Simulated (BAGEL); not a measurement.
# HF/6-31G(d) (density fitting with cc-pvqz-jkfit, spherical functions) run of HOF (hypofluorous acid)

Aim: the vertical singlet–triplet gap of HOF (hypofluorous acid) at HF/6-31G* (density fitting with cc-pvqz-jkfit, spherical functions), from 2 runs. 

The calculation is run with BAGEL 1.2.2.

7 further runs of the same task are left out: 7 set aside as unsound or not needed.

**The experiment to reproduce.**

NIST CCCBDB; in doubt, as an older value, an estimate or one at odds with other calculations quotes, for the gas: dipole moment 2.23 D.

The results are compared with them further down.

## 1. The structure to begin with

HOF: 3 atoms, total charge 0, spin state singlet. SMILES: `OF`. The coordinates come from a PBE0-D4/def2-TZVP relaxation.

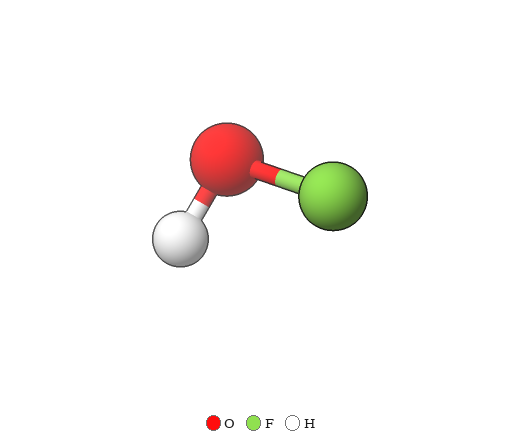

Viewed from a chosen angle; oxygen red, fluorine green, hydrogen white.

## 2. The energy at HF/6-31G(d) (density fitting with cc-pvqz-jkfit, spherical functions)

calc.json

```json
{ "bagel" : [

{
  "title" : "molecule",
  "basis" : "6-31gs.json",
  "df_basis" : "cc-pvqz-jkfit",
  "angstrom" : true,
  "geometry" : [
    { "atom" : "O", "xyz" : [       0.430590,      -0.210340,       0.216330 ] },
    { "atom" : "F", "xyz" : [      -0.221910,       1.014620,      -0.010980 ] },
    { "atom" : "H", "xyz" : [      -0.208690,      -0.804280,      -0.205350 ] }
  ]
},

{
  "title" : "hf"
},

{
  "title" : "print",
  "file" : "orbitals.molden",
  "orbitals" : true
}

]}
```

The basis set 6-31G* is read from a file made from the Basis Set Exchange's data (not shown).

Started as:

```
$ BAGEL_NUM_THREADS=1 BAGEL calc.json > calc.out
```

The program printed:

```text
* using 1 threads per process

  ===============================================================
  ===============================================================

  *** Geometry ***

  { "atom" : "O", "xyz" : [      0.813697,     -0.397485,      0.408804 ] },
  { "atom" : "F", "xyz" : [     -0.419349,      1.917354,     -0.020749 ] },
  { "atom" : "H", "xyz" : [     -0.394367,     -1.519869,     -0.388055 ] },

  Number of auxiliary basis functions:      263

  Since a DF basis is specified, we compute 2- and 3-index integrals:
    o Being stored without compression. Storage requirement is 0.002 GB

  Number of basis functions:       30
  Number of electrons      :       18

    * METHOD: MOLECULE                             0.04

  *** RHF ***

  === Nuclear Repulsion ===
    34.0627011079

      * DIIS with orbital gradients will be used.

  === RHF iteration (6-31gs.json) ===
      0       -174.67858312          0.02517294           0.00
      1       -174.71925759          0.00880770           0.00
      2       -174.72519234          0.00238434           0.00
      3       -174.72561085          0.00094510           0.00
      4       -174.72567717          0.00025480           0.00
      5       -174.72568682          0.00009381           0.00
      6       -174.72568888          0.00002988           0.00
      7       -174.72568913          0.00000921           0.00
      8       -174.72568915          0.00000389           0.00
      9       -174.72568915          0.00000173           0.00
     10       -174.72568915          0.00000054           0.00
     11       -174.72568915          0.00000023           0.00
     12       -174.72568915          0.00000005           0.00
     13       -174.72568915          0.00000002           0.00
     14       -174.72568915          0.00000001           0.00
    * SCF iteration converged.

    * Permanent dipole moment:
           (    0.377656,     0.730362,     0.291196) a.u.

    * METHOD: HF                                   0.09

    * METHOD: PRINT                                0.00

  ===============================================================
```

Run time: 0.3 s. Hardware: 1 thread of Arm Neoverse V2, shared host.

## 3. The triplet at the same level

job.json

```json
{ "bagel" : [

{
  "title" : "molecule",
  "basis" : "6-31gs.json",
  "df_basis" : "cc-pvqz-jkfit",
  "angstrom" : true,
  "geometry" : [
    { "atom" : "O", "xyz" : [       0.430590,      -0.210340,       0.216330 ] },
    { "atom" : "F", "xyz" : [      -0.221910,       1.014620,      -0.010980 ] },
    { "atom" : "H", "xyz" : [      -0.208690,      -0.804280,      -0.205350 ] }
  ]
},

{
  "title" : "uhf",
  "nopen" : 2
},

{
  "title" : "print",
  "file" : "orbitals.molden",
  "orbitals" : true
}

]}
```

The basis set 6-31G* is read from a file made from the Basis Set Exchange's data (not shown).

Started as:

```
$ BAGEL_NUM_THREADS=1 BAGEL job.json > job.out
```

The program printed:

```text
* using 1 threads per process

  ===============================================================
  ===============================================================

  *** Geometry ***

  { "atom" : "O", "xyz" : [      0.813697,     -0.397485,      0.408804 ] },
  { "atom" : "F", "xyz" : [     -0.419349,      1.917354,     -0.020749 ] },
  { "atom" : "H", "xyz" : [     -0.394367,     -1.519869,     -0.388055 ] },

  Number of auxiliary basis functions:      263

  Since a DF basis is specified, we compute 2- and 3-index integrals:
    o Being stored without compression. Storage requirement is 0.002 GB

  Number of basis functions:       30
  Number of electrons      :       18

    * METHOD: MOLECULE                             0.04

  *** Open-shell HF ***

  === Nuclear Repulsion ===
    34.0627011079

      * DIIS with orbital gradients will be used.

  === UHF iteration (6-31gs.json) ===
      0       -174.51299424          0.05546886           0.01
      1       -174.57791422          0.02841247           0.01
      2       -174.59280076          0.01874465           0.01
      3       -174.60113391          0.00349382           0.01
      4       -174.60254384          0.00265555           0.01
      5       -174.60411772          0.00176092           0.01
      6       -174.60518727          0.00046085           0.01
      7       -174.60525310          0.00014345           0.01
      8       -174.60526318          0.00005464           0.01
      9       -174.60526538          0.00002666           0.01
     10       -174.60526626          0.00001168           0.01
     11       -174.60526669          0.00000520           0.01
     12       -174.60526675          0.00000223           0.01
     13       -174.60526675          0.00000093           0.01
     14       -174.60526675          0.00000050           0.01
     15       -174.60526675          0.00000029           0.01
     16       -174.60526675          0.00000020           0.01
     17       -174.60526675          0.00000011           0.01
     18       -174.60526675          0.00000005           0.01
     19       -174.60526675          0.00000003           0.01
     20       -174.60526675          0.00000001           0.01
     21       -174.60526675          0.00000001           0.01
    * SCF iteration converged.

    * S^2 (UHF) is 2.0216

    * Permanent dipole moment:
           (    0.204156,     1.042808,     0.229283) a.u.

    * METHOD: UHF                                  0.21

    * METHOD: PRINT                                0.00

  ===============================================================
```

Wall time 0.42 s (1 thread of Arm Neoverse V2, shared host).

## 4. Outcome

Level: HF/6-31G* (density fitting with cc-pvqz-jkfit, spherical functions).

| quantity | value |
| --- | --- |
| singlet: total energy | -174.72569 Eh |
| singlet: dipole moment | 2.22 D |
| singlet: HOMO energy | -14.45 eV |
| singlet: LUMO energy | 5.12 eV |
| singlet: HOMO–LUMO gap | 19.57 eV |
| triplet: total energy | -174.60527 Eh |
| triplet: dipole moment | 2.76 D |
| triplet: ⟨S²⟩ | 2.022 |
| vertical energy of the triplet above the singlet | 3.277 eV |

**Reading.** At this shape the triplet lies 3.28 eV (76 kcal/mol) above the singlet. At HF/6-31G*: The measured dipole moment is 2.23 D (NIST CCCBDB; in doubt, as an older value, an estimate or one at odds with other calculations); the computed value is 0.01 D (0.6 %) too low.
